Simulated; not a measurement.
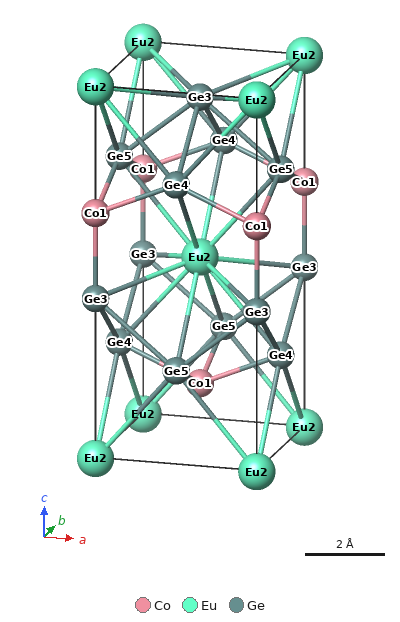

Figure 1. The structure as given in the input (ball-and-stick view of the cell 2 times as large as that of the calculation, set on its symmetry axes, seen slightly off an axis; atoms are numbered from 1 in the order of the input). An atom can appear more than once, as a periodic image.

## Single-point calculation, with input and output: EuCoGe3

EuCoGe3 (I4mm, 5 atoms in the cell), computed with DFT PBE, scalar-relativistic, plane waves, PAW, spin-polarised.

The structure derives from a Materials Project entry. Figures and captions count atoms from 1; the log counts them from 0 in places.

## Log
```
Eu: projections on atomic orbitals take those of the free atom [Kr 4d10] 4f7 5s2 5p6 5d0 6s2, of charge +0.00 (hamiltonian.pseudopotentials.projection_atoms); the dataset's partial waves leave at most 1.0e-3 of an orbital's norm unspanned inside its sphere
Engine: dft, x86_64-unknown-linux-gnu
Pseudopotentials: kind: paw
Pseudopotential: Co, paw, valence charge 17, recommended cutoff 420 eV (normal), Co.paw
Pseudopotential: Eu, paw, valence charge 17, recommended cutoff 420 eV (normal), Eu.paw
Pseudopotential: Ge, paw, valence charge 14, recommended cutoff 420 eV (normal), Ge.paw
Functional definition: PBE
  parameter kappa = 0.804
  parameter beta = 0.06672455060314922
  exchange = pbe_x(kappa = kappa, mu = beta*pi^2/3)
  correlation = pbe_c(beta = beta)
Crystal: 5 atoms, lattice volume = 91.568 Å³
Basis set: ecut = 420 eV, 1761 PW (Γ), exchange–correlation on 80×80×80 points (8 copies of the dense FFT grid, shifted against one another)
Bands: 51, of which v1, the nominal top of the filled ones, is band 38 counted from 1 (37 counted from 0)
Symmetry: 8 space group operations
Space group: I4mm (ITA 107), of the structure as read, at distance tolerance 4.5e-5 Å
Magnetic group: BNS 107.227 (UNI 887), of the structure as read, at distance tolerance 4.5e-5 Å
k-points: 30 of 216 (time reversal used)
Non-local potential: Co, projectors of the file, l = 0: 3, l = 1: 2, l = 2: 3, l = 3: 1
Non-local potential: Eu, projectors of the file, l = 0: 3, l = 1: 2, l = 2: 2, l = 3: 3
Non-local potential: Ge, projectors of the file, l = 0: 2, l = 1: 2, l = 2: 3, l = 3: 1
PAW form: soft (Blöchl's): semilocal exchange-correlation on the pseudo side does not see the compensation charge
PAW one-centre angular grid: Co, 590 points (default); XC on 64 Gauss nodes
PAW one-centre angular grid: Eu, 590 points (default); XC on 64 Gauss nodes
PAW one-centre angular grid: Ge, 590 points (default); XC on 64 Gauss nodes
Initial density: superposition of atomic densities (chi_scale 0.1, normalization cell)
Starting moments: Σ|m| = 8.5 μB on 2 of 5 sites
Initial wavefunctions: pseudopotential atomic-orbital guess
Functional: x = pbe(κ = 0.804, μ = 0.2195149727645171), c = pbe(β = 0.06672455060314922)
SCF iter   1: F=—  HF=-26779.684663 eV  |F-HF|=—  |Δ(HF+E_count)|=         —  Δρ=2.03e-1 (↑1.97e-1 ↓2.03e-1)  dr2=2.30e1  dr2_m=2.89e1  M=7.295 μB ∫|m|=7.483 μB  β_m=0.30  ethr=3.10e-3  ⟨swp⟩=6.7  Hψ=10789  notcnv=0
preconditioner: auto → Kerker (q_TF=auto, 2.645 Å⁻¹)  [metal: Δε(μ)=0.032 eV  Ē_g=17.201 eV  σ=0.100 eV  W_gap=0.18  n_scr=32 (ndim 8)  ℏωp=31.5 eV  f_vac=0.000  D(μ)=2.21/eV (n_scr^D=14)]
spin=Collinear: Kerker preconditioning applied to the charge; magnetization (m = ρ↑ − ρ↓) channel mixes plain (no charge-response kernel on spin).
SCF iter   2: F=—  HF=-26779.863854 eV  |F-HF|=—  |Δ(HF+E_count)|=   1.79e-1  Δρ=1.65e-1 (↑1.65e-1 ↓1.23e-1)  dr2=1.02e1  dr2_m=1.36e1  M=7.511 μB ∫|m|=7.801 μB  β_m=0.30  ethr=3.10e-3  ⟨swp⟩=3.4  Hψ=7058  notcnv=0  defer=229
SCF iter   3: F=—  HF=-26779.985712 eV  |F-HF|=—  |Δ(HF+E_count)|=   1.22e-1  Δρ=9.76e-2 (↑5.60e-2 ↓9.76e-2)  dr2=6.05e0  dr2_m=4.50e0  M=6.675 μB ∫|m|=6.952 μB  β_m=0.30  ethr=3.10e-3  ⟨swp⟩=2.5  Hψ=6514  notcnv=0  defer=218
SCF iter   4: F=—  HF=-26780.059806 eV  |F-HF|=—  |Δ(HF+E_count)|=   7.41e-2  Δρ=9.16e-2 (↑9.16e-2 ↓6.24e-2)  dr2=1.75e0  dr2_m=4.85e0  M=7.215 μB ∫|m|=7.455 μB  β_m=0.30  ethr=3.10e-3  ⟨swp⟩=2.2  Hψ=4148  notcnv=0  defer=229
SCF iter   5: F=—  HF=-26780.243588 eV  |F-HF|=—  |Δ(HF+E_count)|=   1.84e-1  Δρ=4.96e-2 (↑4.94e-2 ↓4.96e-2)  dr2=4.86e0  dr2_m=8.90e-1  M=6.885 μB ∫|m|=7.147 μB  β_m=0.30  ethr=2.30e-3  ⟨swp⟩=3.4  Hψ=6457  notcnv=0  defer=230
SCF iter   6: F=—  HF=-26780.000882 eV  |F-HF|=—  |Δ(HF+E_count)|=   2.43e-1  Δρ=4.25e-2 (↑4.25e-2 ↓3.29e-2)  dr2=1.12e-1  dr2_m=1.19e0  M=7.006 μB ∫|m|=7.262 μB  β_m=0.30  ethr=2.30e-3  ⟨swp⟩=2.5  Hψ=4466  notcnv=0  defer=230
SCF iter   7: F=—  HF=-26780.049948 eV  |F-HF|=—  |Δ(HF+E_count)|=   4.91e-2  Δρ=2.57e-2 (↑2.18e-2 ↓2.57e-2)  dr2=2.41e-2  dr2_m=4.72e-1  M=6.855 μB ∫|m|=7.099 μB  β_m=0.30  ethr=1.47e-4  ⟨swp⟩=2.4  Hψ=5165  notcnv=0  defer=230
SCF iter   8: F=—  HF=-26780.073722 eV  |F-HF|=—  |Δ(HF+E_count)|=   2.38e-2  Δρ=2.14e-2 (↑1.39e-2 ↓2.14e-2)  dr2=5.81e-2  dr2_m=2.59e-1  M=6.812 μB ∫|m|=7.043 μB  β_m=0.30  ethr=3.17e-5  ⟨swp⟩=1.6  Hψ=4127  notcnv=0  defer=230
Mixer restart at iter 8: flushing history
spin-set hold released at iteration 8 (site moments contracting): the magnetisation degrees of freedom join the quasi-Newton model from the next iteration; the mixer history was flushed
SCF iter   9: F=—  HF=-26780.098895 eV  |F-HF|=—  |Δ(HF+E_count)|=   2.52e-2  Δρ=2.42e-2 (↑2.42e-2 ↓1.27e-2)  dr2=1.28e-1  dr2_m=2.83e-1  M=6.911 μB ∫|m|=7.134 μB  β_m=0.65  ethr=3.17e-5  ⟨swp⟩=2.1  Hψ=4667  notcnv=0  defer=230
SCF iter  10: F=—  HF=-26780.229067 eV  |F-HF|=—  |Δ(HF+E_count)|=   1.30e-1  Δρ=4.42e-2 (↑4.42e-2 ↓2.85e-2)  dr2=3.59e0  dr2_m=3.44e-1  M=6.367 μB ∫|m|=6.569 μB  β_m=0.20  ethr=3.17e-5  ⟨swp⟩=2.8  Hψ=6525  notcnv=0  defer=236  recentre
SCF iter  11: F=—  HF=-26780.107703 eV  |F-HF|=—  |Δ(HF+E_count)|=   1.21e-1  Δρ=1.06e-2 (↑9.25e-3 ↓1.06e-2)  dr2=9.03e-3  dr2_m=8.03e-2  M=6.799 μB ∫|m|=7.000 μB  β_m=0.56  ethr=3.17e-5  ⟨swp⟩=2.3  Hψ=6063  notcnv=0  defer=235
SCF iter  12: F=—  HF=-26780.141437 eV  |F-HF|=—  |Δ(HF+E_count)|=   3.37e-2  Δρ=1.69e-2 (↑1.69e-2 ↓5.02e-3)  dr2=2.49e-1  dr2_m=5.87e-2  M=6.629 μB ∫|m|=6.803 μB  β_m=0.29  ethr=1.19e-5  ⟨swp⟩=2.6  Hψ=6336  notcnv=0  defer=235  recentre
SCF iter  13: F=—  HF=-26780.119737 eV  |F-HF|=—  |Δ(HF+E_count)|=   2.17e-2  Δρ=4.78e-3 (↑4.21e-3 ↓4.78e-3)  dr2=2.72e-2  dr2_m=1.11e-2  M=6.703 μB ∫|m|=6.871 μB  β_m=0.51  ethr=1.19e-5  ⟨swp⟩=2.4  Hψ=5771  notcnv=0  defer=233
SCF iter  14: F=—  HF=-26780.124763 eV  |F-HF|=—  |Δ(HF+E_count)|=   5.03e-3  Δρ=7.37e-3 (↑7.37e-3 ↓7.72e-4)  dr2=5.53e-2  dr2_m=1.08e-2  M=6.645 μB ∫|m|=6.884 μB  β_m=0.75  ethr=1.19e-5  ⟨swp⟩=2.1  Hψ=3785  notcnv=0  defer=233
SCF iter  15: F=—  HF=-26780.123132 eV  |F-HF|=—  |Δ(HF+E_count)|=   1.63e-3  Δρ=4.89e-3 (↑4.89e-3 ↓9.30e-4)  dr2=2.65e-2  dr2_m=4.80e-3  M=6.657 μB ∫|m|=6.912 μB  β_m=0.71  ethr=1.19e-5  ⟨swp⟩=1.5  Hψ=2974  notcnv=0  defer=233
SCF iter  16: F=—  HF=-26780.121823 eV  |F-HF|=—  |Δ(HF+E_count)|=   1.31e-3  Δρ=1.39e-3 (↑1.39e-3 ↓6.12e-4)  dr2=2.78e-3  dr2_m=3.88e-4  M=6.681 μB ∫|m|=6.943 μB  β_m=0.54  ethr=1.19e-5  ⟨swp⟩=1.4  Hψ=2898  notcnv=0  defer=233
SCF iter  17: F=—  HF=-26780.121715 eV  |F-HF|=—  |Δ(HF+E_count)|=   1.08e-4  Δρ=5.18e-4 (↑5.18e-4 ↓1.47e-4)  dr2=3.33e-4  dr2_m=6.38e-5  M=6.686 μB ∫|m|=6.954 μB  β_m=0.45  ethr=3.65e-6  ⟨swp⟩=1.0  Hψ=3188  notcnv=0  defer=229
SCF iter  18: F=—  HF=-26780.121697 eV  |F-HF|=—  |Δ(HF+E_count)|=   1.80e-5  Δρ=9.08e-5 (↑9.08e-5 ↓4.20e-5)  dr2=1.57e-5  dr2_m=2.52e-6  M=6.688 μB ∫|m|=6.960 μB  β_m=0.54  ethr=4.38e-7  ⟨swp⟩=1.1  Hψ=2835  notcnv=0  defer=229
SCF iter  19: F=—  HF=-26780.121709 eV  |F-HF|=—  |Δ(HF+E_count)|=   1.14e-5  Δρ=5.09e-5 (↑5.09e-5 ↓2.46e-5)  dr2=4.01e-6  dr2_m=4.90e-7  M=6.689 μB ∫|m|=6.961 μB  β_m=0.55  ethr=2.07e-8  ⟨swp⟩=2.0  Hψ=4031  notcnv=0  defer=229
SCF iter  20: F=—  HF=-26780.121709 eV  |F-HF|=—  |Δ(HF+E_count)|=   1.00e-7  Δρ=9.99e-6 (↑9.99e-6 ↓4.45e-6)  dr2=1.02e-7  dr2_m=2.41e-8  M=6.689 μB ∫|m|=6.961 μB  β_m=0.77  ethr=5.27e-9  ⟨swp⟩=1.1  Hψ=2838  notcnv=0  defer=229
SCF iter  21: F=—  HF=-26780.121709 eV  |F-HF|=—  |Δ(HF+E_count)|=   1.39e-7  Δρ=3.53e-5 (↑3.53e-5 ↓2.68e-6)  dr2=1.25e-6  dr2_m=2.55e-7  M=6.689 μB ∫|m|=6.961 μB  β_m=0.77  ethr=1.32e-10  ⟨swp⟩=11.3  Hψ=13480  notcnv=0
SCF iter  22: F=—  HF=-26780.121709 eV  |F-HF|=—  |Δ(HF+E_count)|=   6.42e-8  Δρ=1.84e-5 (↑1.84e-5 ↓7.24e-6)  dr2=4.70e-7  dr2_m=5.54e-8  M=6.689 μB ∫|m|=6.961 μB  β_m=0.89  ethr=1.34e-10  ⟨swp⟩=2.0  Hψ=3681  notcnv=0
SCF iter  23: F=-26780.121709 eV  HF=-26780.121709 eV  |F-HF|=2.05e-8  |Δ(HF+E_count)|=   1.89e-8  Δρ=3.70e-6 (↑3.70e-6 ↓2.33e-6)  dr2=2.29e-8  dr2_m=1.49e-9  M=6.689 μB ∫|m|=6.961 μB  ethr=1.32e-10  ⟨swp⟩=3.3  Hψ=9816  notcnv=0
SCF 1 converged in 23 iterations: F = -26780.121709 eV  dr2 = 2.29e-8
  greatest PAW one-centre occupation: 1.000 electrons in one spin orbital (limit 2), on the Co atom at site 0 (counted from 0), in its partial waves of l = 1
```

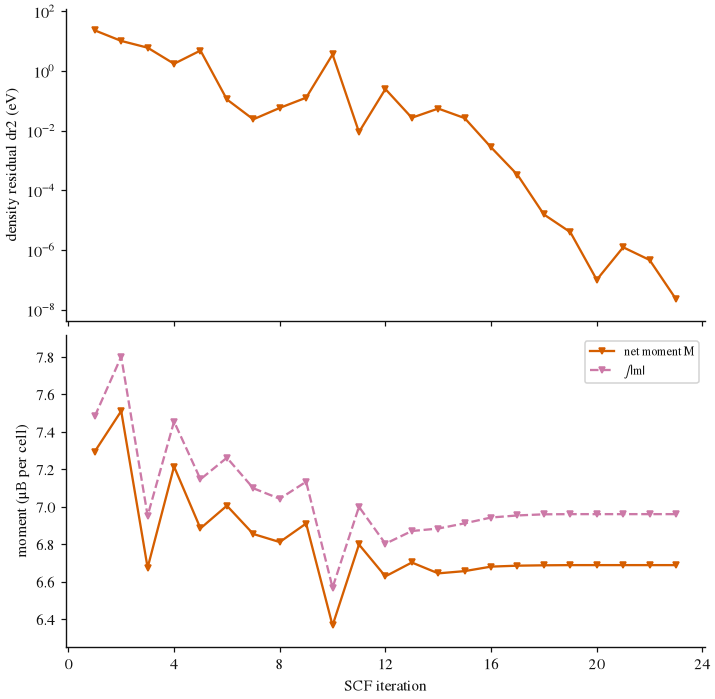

Figure 2. Convergence of the self-consistent field: density residual dr2 and magnetic moment against the SCF iteration. The residual falls unevenly and jumps up by a factor of two or more 7 times on the way down. The net moment goes from 7.3 to 6.7 μB per cell.

```
SCF converged after 23 iterations
Magnetization: 6.6889 μB (41.3445 up, 34.6555 down)
Absolute magnetization: 6.9598 μB (∫|ρ↑−ρ↓|, with the PAW one-centre terms)
Spin contamination: 0.1609 ħ² per cell (⟨S²⟩ above its minimum at these occupations)
Per-site moments (μB) at R_I (Å): [(-0.07631633065519881, 0.9380648539353713), (6.636964884558595, 1.2869023661970287), (-0.0017983247635004755, 0.9380648539353713), (-0.01185610755777155, 0.9656744787561143), (-0.011856107557771594, 0.9656744787561143)]
Free energy (F): -26780.121709 eV
Harris-Foulkes:  -26780.121709 eV  (|F-HF|=2.05e-8)
Internal energy: -26780.108326 eV  (E = F + TS)
E sigma→0 (E₀):  -26780.115017 eV
Entropy (-TS):   -0.013382 eV (-2.676 meV/atom)
Fermi energy:    13.279450 eV
--- Per-component energies (eV) ---
  E_band       = -540.178593
  E_kinetic    = 1150.226731
  E_local      = -11805.281889  (includes V_loc(G=0)·N_el)
  E_nonlocal   = 2170.736783
  E_hartree    = 5096.769105
  E_xc         = -568.849160
  E_vxc        = -609.693813  (∫ρ·V_xc dr)
  E_paw        = -13955.903903  (= ΣΔE_a)
  E_vpaw       = -1639.719182  (= ΣTr[D̂ρ^β])
  E_aug_tail   = 0.001225  (compensation charges beyond the density's cutoff)
  E_ewald      = -8867.807218
  E_smearing   = -0.013382  (= −TS)
  E_closure    = 0.000000  (closes the sum)
  Σ components = -26780.121709   (vs F -26780.121709, Δ=0.00e0)
--- Forces (eV/Å), atoms counted from 1 ---
  atom   1  Co    -0.00000000     0.00000000    -0.00898098
  atom   2  Eu    -0.00000000     0.00000000    -0.05115908
  atom   3  Ge    -0.00000000     0.00000000    -0.02535920
  atom   4  Ge     0.00000000     0.00000000     0.04274972
  atom   5  Ge    -0.00000000    -0.00000000     0.04274972
  max |Σ_I F_I| component: 1.72e-7 eV/Å
--- Stress (GPa, compression-positive) ---
        0.837102       0.000000      -0.000000
        0.000000       0.837102       0.000000
       -0.000000       0.000000       0.797327
  P = ⅓ Tr σ = 0.8238 GPa (8.238 kbar)
--- Band table (eV; the first three rows and the last of 60) ---
  k-point 0 ↑: bands = ["-81.2160", "-44.5604", "-44.5604", "-44.4774", "-27.8321", "-11.1610", "-11.1449", "-11.1309", "-11.1309", "-11.0991", "-11.0568", "-11.0435", "-11.0385", "-11.0111", "-11.0056", "-11.0056", "-10.9958", "-10.9754", "-10.9754", "-10.9639", "-6.6211", "-6.5404", "-6.5404", "1.3187", "6.2401", "7.1664", "9.4788", "9.4788", "9.4940", "11.1727", "11.8223", "11.8888", "12.4131", "12.4131", "12.6950", "12.6950", "12.9404", "12.9404", "12.9634", "13.0144", "13.0510", "14.0644", "14.0644", "14.1414", "14.9771", "16.4900", "17.7128", "18.0556", "18.0556", "18.3557", "18.7528"]
  k-point 1 ↑: bands = ["-81.2160", "-44.5605", "-44.5605", "-44.4774", "-27.8305", "-11.1553", "-11.1298", "-11.1290", "-11.1260", "-11.1061", "-11.0506", "-11.0498", "-11.0327", "-11.0291", "-11.0072", "-11.0034", "-10.9973", "-10.9788", "-10.9788", "-10.9661", "-6.6144", "-6.5724", "-6.5664", "1.7808", "6.1656", "6.2396", "8.7807", "10.0556", "10.1638", "11.5322", "11.5974", "11.7391", "11.9452", "12.2851", "12.5716", "12.8079", "12.9298", "12.9329", "12.9971", "13.0037", "13.0516", "13.1361", "13.7183", "15.4818", "15.8516", "15.9692", "17.1485", "17.9706", "18.2581", "18.7037", "19.0894"]
  k-point 2 ↑: bands = ["-81.2160", "-44.5607", "-44.5607", "-44.4773", "-27.8274", "-11.1444", "-11.1292", "-11.1189", "-11.1187", "-11.0986", "-11.0655", "-11.0628", "-11.0320", "-11.0235", "-11.0090", "-11.0020", "-10.9987", "-10.9901", "-10.9794", "-10.9670", "-6.6297", "-6.6188", "-6.5990", "3.0077", "5.1025", "5.7556", "8.3449", "9.8236", "10.2288", "10.6201", "11.3919", "11.6726", "11.8208", "12.3206", "12.4470", "12.8775", "12.9340", "12.9369", "12.9596", "12.9767", "12.9981", "13.0283", "14.7680", "15.9905", "16.0794", "17.5395", "17.6966", "17.9894", "18.1811", "18.6172", "19.2005"]
  k-point 29 ↓: bands = ["-81.3017", "-44.6357", "-44.6357", "-44.5790", "-24.8414", "-11.1647", "-11.1467", "-11.1365", "-11.1365", "-11.1016", "-11.0614", "-11.0436", "-11.0393", "-11.0136", "-11.0093", "-11.0093", "-10.9973", "-10.9740", "-10.9740", "-10.9659", "-4.5172", "-4.3309", "-4.3309", "2.1328", "4.6520", "6.9216", "9.8346", "9.8346", "10.3503", "11.7493", "11.7493", "11.8576", "12.1451", "13.3861", "15.0515", "15.0564", "15.0564", "15.6426", "15.8810", "16.7300", "16.8262", "16.8262", "17.1641", "17.2685", "17.2685", "17.3947", "17.6479", "17.7351", "17.7351", "18.1535", "18.8891"]
--- Löwdin populations: 5 sites ---
  site symbol       q [e]    m [muB]
     0     Co     16.5543    -0.0787
     1     Eu     17.1317     6.8328
     2     Ge     14.0146    -0.0120
     3     Ge     14.0403    -0.0282
     4     Ge     14.0403    -0.0282
  spilling = 0.002880 (of n_electrons = 76.000000)
--- Occupation matrices: 1 shell (Löwdin-built; ε = 2.00e-2, provisional) ---
  Eu1 f_4F: site group C4v (4mm)
  Eu1 f_4F up     Tr n = 6.7139  λ = 0.928 0.949 0.953 0.953 0.960 0.986 0.986  [z3 1.00 A1(1.00) | 4× z(x2-y2) 0.25 E(0.50) | 2× xz2 0.41 E(1.00)]
  Eu1 f_4F dn     Tr n = 0.0456  λ = 0.004 0.004 0.006 0.007 0.007 0.007 0.009  [7× z3 0.14 E(0.57)]
  Tr n, λ and their labels are of the run-group-symmetrised matrices; stabiliser: 8 of 16 elements of G0×{1,Θ} (closed), max defect 2.6e-15 at τ = 4.2e-3
```

## File populations.tsv
```
# site	symbol	l	j	q_up	q_dn
# orbitals = lowdin
# n_electrons = 76.000000
# spilling = 0.002880
# projection_atom_Eu: [Kr 4d10] 4f7 5s2 5p6 5d0 6s2
0	Co	0_3S	-	0.983743	0.983557
0	Co	0_4S	-	0.246573	0.251788
0	Co	1_3P	-	2.995718	2.995679
0	Co	2_3D	-	4.011764	4.085432
1	Eu	0_5S	-	0.969576	0.974289
1	Eu	0_6S	-	0.198453	0.179723
1	Eu	1_5P	-	2.987362	2.981812
1	Eu	2_5D	-	1.112989	0.968063
1	Eu	3_4F	-	6.713861	0.045574
2	Ge	0_4S	-	0.692815	0.699946
2	Ge	1_4P	-	1.310043	1.315052
2	Ge	2_3D	-	4.998407	4.998316
3	Ge	0_4S	-	0.710040	0.718749
3	Ge	1_4P	-	1.297342	1.316925
3	Ge	2_3D	-	4.998657	4.998583
4	Ge	0_4S	-	0.710040	0.718749
4	Ge	1_4P	-	1.297342	1.316925
4	Ge	2_3D	-	4.998657	4.998583
```

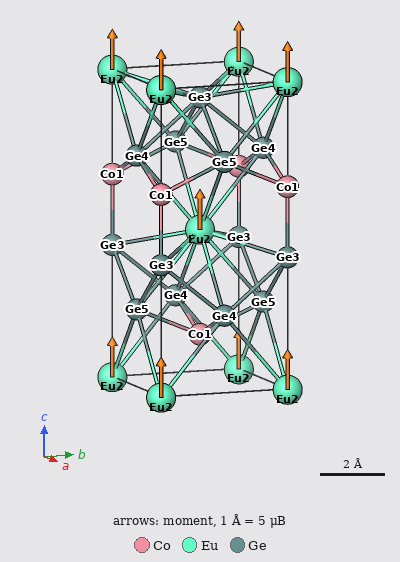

Figure 3. Magnetic moments of the sites as orange arrows (ball-and-stick view of the cell 2 times as large as that of the calculation, set on its symmetry axes, seen slightly off an axis; atoms are numbered from 1 in the order of the input); small moments hardly show. The run is collinear, so the axis drawn is arbitrary. Site moments: Eu2 (6.64 μB); Co1 (−0.08 μB). They are counted near the atoms and needn't add up to the moment of the cell.

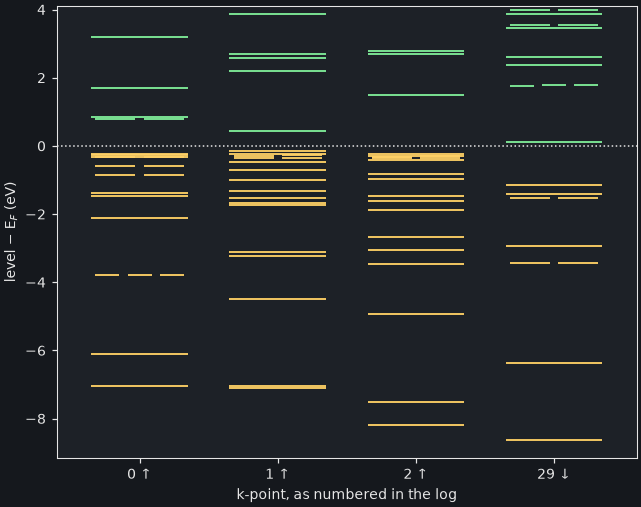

Figure 4. Kohn–Sham levels near the Fermi level (dotted) at the few k-points that the log prints; levels within 0.02 eV of each other stand side by side. The system is metallic on the full mesh.

The run was set up as follows.

## The input
```yaml
crystal:
  lattice:
    - [-2.15144234, 2.15144234, 4.94564505]
    - [2.15144234, -2.15144234, 4.94564505]
    - [2.15144234, 2.15144234, -4.94564505]
  atoms:
    - { symbol: Co, position: [0.65732027, 0.65732027, 0.0], spin: 1.5 }
    - { symbol: Eu, position: [0.99712673, 0.99712673, 0.0], spin: 7.0 }
    - { symbol: Ge, position: [0.42741127, 0.42741127, 0.0] }
    - { symbol: Ge, position: [0.75062285, 0.25062285, 0.5] }
    - { symbol: Ge, position: [0.25062285, 0.75062285, 0.5] }
basis:
  ecutwfc: 420
kpoints:
  mp_grid: { grid: [6, 6, 6] }
hamiltonian:
  xc: pbe
scf:
  occupations: { method: gaussian, width: 0.1 }
  lower_state_search: "off"
output:
  forces: true
  stress: true
  eigenvalues: true
  populations: true
  hubbard: { sites: [{ species: Eu, l: f }] }
magnetization:
  spin_polarized: true
```

Command:
```bash
dft run input.yaml --threads 8 --pin off --max-ram 14336MiB --backend cpu --events-out ev --progress --plain --runs-dir out
```

## Results in brief

- outcome: converged
- space group (tolerance 0.01 Å): I4mm (107)
- electrons treated: 76
- free energy: −26780.1217 eV
- Fermi energy: 13.279 eV
- gap on the k-point mesh: none (metallic)
- net moment of the cell: 6.69 μB
- integrated absolute moment: 6.96 μB
- pressure: 0.82 GPa
- largest force (length of the vector): 0.051 eV/Å
- hardware: 8 threads of Intel Xeon (Granite Rapids), 32 GiB of memory available, shared host
- wall time: 6.4 s (CPU time 43 s)
- peak memory: 0.76 GiB

## Notes

The electronic state found may not be the lowest one.
